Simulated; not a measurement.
# Run report: TaRu, single-point calculation

The run: single-point calculation of TaRu (P4/mmm, 2 atoms in the cell). Method and program: DFT PBEsol, scalar-relativistic, plane waves, PAW, no spin polarisation.

The structure derives from an entry of the Crystallography Open Database. It belongs to a series of runs on one base structure; here: bulk in the cell of the (2 1 0) plane. Figures and captions count atoms from 1; the log counts them from 0 in places.

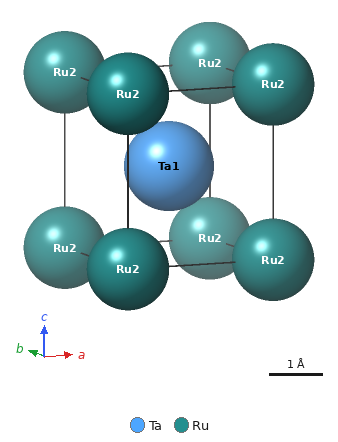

Figure 1. The input geometry (spheres-only view of the cell of the calculation, set on other vectors, seen slightly off an axis; atoms are numbered from 1 in the order of the input). An atom can appear more than once, as a periodic image.

## Input file
```yaml
crystal:
  lattice:
    - [3.3872292748, 0.0, 0.0]
    - [0.0, 6.7606543737, 0.0]
    - [0.0, 2.7042617495, 1.3521308747]
  atoms:
    - { symbol: Ta, position: [0.5, 0.5, 0.5] }
    - { symbol: Ru, position: [0.0, 0.0, 0.0] }
basis:
  ecutwfc: 420
kpoints:
  mp_grid: { grid: [10, 5, 25] }
hamiltonian:
  xc: pbesol
scf:
  occupations: { method: gaussian, width: 0.1 }
output:
  forces: true
  stress: true
  eigenvalues: true
```

Command:
```bash
dft run input.yaml --threads 4 --pin off --max-ram 10240MiB --backend cpu --events-out ev --progress --plain --runs-dir out
```

## Output
```
Warning: crystal.symmetry: narrowed to the stabiliser of the k-point mesh — unitary ops 16 → 8; excluded 8 operations that carry a point of the 10×5×25 mesh (shift [0, 0, 0]) off the mesh (the run samples exactly the mesh kpoints.mp_grid names, as under crystal.symmetry.detect: false, and its converged state has the mesh's symmetry, not the crystal's; ε∞, the Born charges and the force constants of a linear response (`dielectric:` by the response, `phonons.method: dfpt`) are averaged over those of the crystal's operations that the state keeps within a tolerance, where `mesh_tensors`, `unaveraged_element` or `gamma_mean_max_change_ev_ang2` stands beside them; a row that `dielectric.field_direction` solves alone is averaged likewise, with nothing beside; a Γ-centred mesh of equal divisions is mapped onto itself by every operation and keeps the whole group, as does a half-shifted one under kpoints.further_shifts: images)
basis.fft_grid_basis auto: the FFT boxes are laid along the combinations [[1, 0, 0], [0, 1, -2], [0, 0, 1]] of the cell's own vectors, 3.387, 3.023 and 3.023 Å long. The dense box has 24×24×24 points. Along the cell's own vectors, as sized, it would have 24×48×24, 2.00 times as many. basis.fft_grid_basis: typed keeps the cell's own vectors: state it where this run's energies or levels are differenced outside the engine with another run's, or held beside a run that keeps those vectors.
Engine: dft, x86_64-unknown-linux-gnu
Pseudopotentials: kind: paw
Pseudopotential: Ta, paw, valence charge 13, recommended cutoff 420 eV (normal), Ta.paw
Pseudopotential: Ru, paw, valence charge 16, recommended cutoff 420 eV (normal), Ru.paw
Functional definition: PBEsol
  exchange = pbesol_x
  correlation = pbesol_c
Crystal: 2 atoms, lattice volume = 30.964 Å³
Basis set: ecut = 420 eV, 595 PW (Γ), FFT grids on a1, a2−2a3, a3, exchange–correlation on 48×48×48 points (8 copies of the dense FFT grid, shifted against one another)
Bands: 19, of which v1, the nominal top of the filled ones, is band 15 counted from 1 (14 counted from 0)
Symmetry: 8 space group operations
k-points: 192 of 1250
Non-local potential: Ta, projectors of the file, l = 0: 3, l = 1: 2, l = 2: 2, l = 3: 1
Non-local potential: Ru, projectors of the file, l = 0: 3, l = 1: 2, l = 2: 2, l = 3: 1
PAW form: soft (Blöchl's): semilocal exchange-correlation on the pseudo side does not see the compensation charge
PAW frozen core: Ta, regenerated for the run's functional, and the local potential with it (the file was generated under x = pbe(κ = 0.804, μ = 0.2195149727645171), c = pbe(β = 0.06672455060314922))
PAW frozen core: Ru, regenerated for the run's functional, and the local potential with it (the file was generated under x = pbe(κ = 0.804, μ = 0.2195149727645171), c = pbe(β = 0.06672455060314922))
PAW one-centre angular grid: Ta, 590 points (default); XC on 64 Gauss nodes
PAW one-centre angular grid: Ru, 590 points (default); XC on 64 Gauss nodes
Initial density: superposition of atomic densities (neutral atoms: chi_scale 0, normalization atom), corrected by the library's trained network
Initial wavefunctions: pseudopotential atomic-orbital guess
Functional: x = pbesol(κ = 0.804, μ = 0.12345679012345678), c = pbesol(β = 0.046)
SCF iter   1: F=—  HF=-15623.593753 eV  |F-HF|=—  |Δ(HF+E_count)|=         —  Δρ=8.70e-3  dr2=2.54e-2  ethr=1.77e-3  ⟨swp⟩=5.0  Hψ=15278  notcnv=0
preconditioner: auto → none  [metal: Δε(μ)=0.029 eV  Ē_g=5.697 eV  σ=0.100 eV  W_gap=0.16  n_scr=6 (ndim 8)  ℏωp=24.1 eV  f_vac=0.000  D(μ)=1.91/eV (n_scr^D=18)  sad-step TF]
SCF iter   2: F=—  HF=-15623.591430 eV  |F-HF|=—  |Δ(HF+E_count)|=   2.32e-3  Δρ=4.61e-3  dr2=7.62e-3  ethr=8.77e-5  ⟨swp⟩=1.8  Hψ=5993  notcnv=0
SCF iter   3: F=—  HF=-15623.590245 eV  |F-HF|=—  |Δ(HF+E_count)|=   1.18e-3  Δρ=4.61e-4  dr2=7.26e-5  ethr=2.63e-5  ⟨swp⟩=2.3  Hψ=4699  notcnv=0
SCF iter   4: F=—  HF=-15623.590255 eV  |F-HF|=—  |Δ(HF+E_count)|=   9.31e-6  Δρ=8.76e-5  dr2=1.84e-6  ethr=2.50e-7  ⟨swp⟩=2.0  Hψ=6130  notcnv=0
SCF iter   5: F=—  HF=-15623.590255 eV  |F-HF|=—  |Δ(HF+E_count)|=   2.10e-7  Δρ=3.37e-5  dr2=2.91e-7  ethr=6.34e-9  ⟨swp⟩=2.1  Hψ=6099  notcnv=0
SCF iter   6: F=-15623.590255 eV  HF=-15623.590255 eV  |F-HF|=8.95e-9  |Δ(HF+E_count)|=   4.99e-8  Δρ=6.69e-6  dr2=1.23e-8  ethr=3.45e-10  ⟨swp⟩=4.8  Hψ=13645  notcnv=0
SCF 1 converged in 6 iterations: F = -15623.590255 eV  dr2 = 1.23e-8
  greatest PAW one-centre occupation: 1.000 electrons in one spin orbital (limit 2), on the Ta atom at site 0 (counted from 0), in its partial waves of l = 0
```

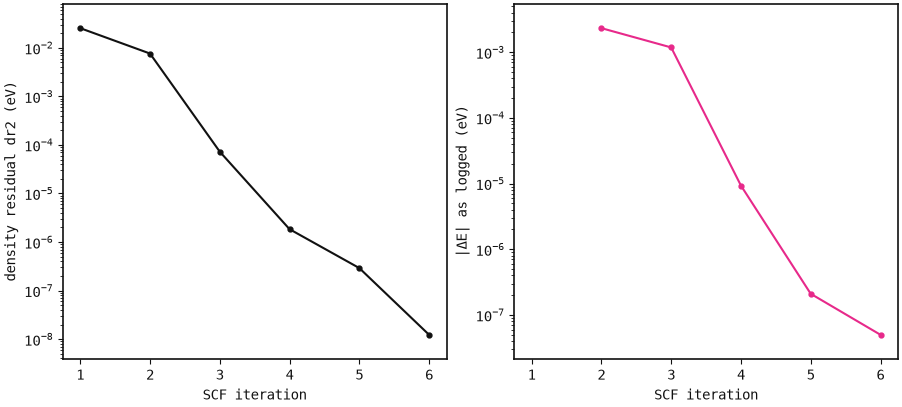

Figure 2. Convergence of the self-consistent field: density residual dr2 and size of the energy change against the SCF iteration. The residual falls at every step.

```
SCF converged after 6 iterations
Free energy (F): -15623.590255 eV
Harris-Foulkes:  -15623.590255 eV  (|F-HF|=8.95e-9)
Internal energy: -15623.581203 eV  (E = F + TS)
E sigma→0 (E₀):  -15623.585729 eV
Entropy (-TS):   -0.009052 eV (-4.526 meV/atom)
Fermi energy:    21.746774 eV
--- Per-component energies (eV) ---
  E_band       = -161.413116
  E_kinetic    = 881.734973
  E_local      = -1895.086114  (includes V_loc(G=0)·N_el)
  E_nonlocal   = 362.134830
  E_hartree    = 635.579105
  E_xc         = -407.196355
  E_vxc        = -443.443897  (∫ρ·V_xc dr)
  E_paw        = -11672.163594  (= ΣΔE_a)
  E_vpaw       = -337.906181  (= ΣTr[D̂ρ^β])
  E_aug_tail   = -0.000068  (compensation charges beyond the density's cutoff)
  E_ewald      = -3529.050920
  E_core_change = 0.466942  (= ΣΔE_core)
  E_smearing   = -0.009052  (= −TS)
  E_closure    = -0.000000  (closes the sum)
  Σ components = -15623.590255   (vs F -15623.590255, Δ=0.00e0)
--- Forces (eV/Å), atoms counted from 1 ---
  atom   1  Ta     0.00000000    -0.00000000     0.00000000
  atom   2  Ru    -0.00000000     0.00000000     0.00000000
  max |Σ_I F_I| component: 7.65e-29 eV/Å
--- Stress (GPa, compression-positive) ---
       -0.299941       0.000000       0.000000
       -0.000000       0.500573       0.000000
        0.000000      -0.000000       0.500573
  P = ⅓ Tr σ = 0.2337 GPa (2.337 kbar)
--- Band table (eV; the first three rows and the last of 192) ---
  k-point 0: bands = ["-51.0947", "-46.5216", "-21.1277", "-21.0707", "-21.0707", "-12.9601", "-12.8049", "-12.8049", "12.9937", "15.7520", "15.9988", "19.3594", "19.3594", "20.3113", "22.1540", "23.6452", "26.2384", "26.3652", "26.3652"]
  k-point 1: bands = ["-51.0934", "-46.5200", "-21.1250", "-21.0809", "-21.0718", "-12.9599", "-12.8384", "-12.8119", "13.1946", "15.8773", "16.1400", "19.2695", "19.4732", "20.2521", "22.2018", "23.5239", "25.2492", "25.6820", "26.3065"]
  k-point 2: bands = ["-51.0899", "-46.5155", "-21.1179", "-21.1093", "-21.0758", "-12.9587", "-12.9282", "-12.8317", "13.7671", "16.2163", "16.5557", "19.0289", "19.7700", "20.0691", "22.2595", "23.3311", "23.7302", "24.4917", "26.1536"]
  k-point 191: bands = ["-51.0760", "-46.4967", "-21.2219", "-21.1657", "-21.0688", "-13.1722", "-13.0709", "-12.8450", "16.1111", "16.4662", "18.4158", "18.4209", "20.0728", "20.7550", "21.0606", "22.8437", "23.2332", "25.2702", "26.9736"]
```

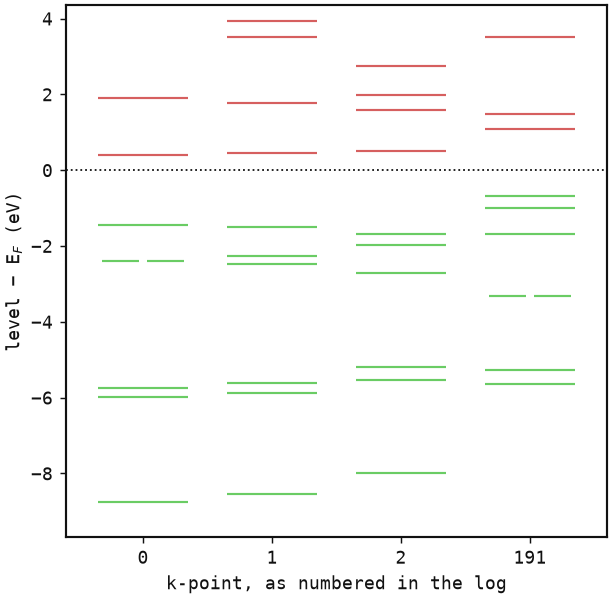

Figure 3. Kohn–Sham levels near the Fermi level (dotted) at the few k-points that the log prints; levels within 0.02 eV of each other stand side by side. The system is metallic on the full mesh.

## Key numbers

| quantity | value |
| --- | --- |
| outcome | converged |
| space group (tolerance 0.01 Å) | P4/mmm (123) |
| electrons treated | 29 |
| free energy | −15623.5903 eV |
| Fermi energy | 21.747 eV |
| gap on the k-point mesh | none (metallic) |
| pressure | 0.23 GPa |
| largest force (length of the vector) | under 0.001 eV/Å |
| hardware | 4 threads of AMD EPYC 7571, 64 GiB of memory available, shared host |
| wall time | 3.2 s (CPU time 11 s) |
| peak memory | 0.45 GiB |

## Remarks

Warnings of the run: the k-point mesh lowers the symmetry that the run can use. Spin–orbit coupling is left out, which matters for Ta.
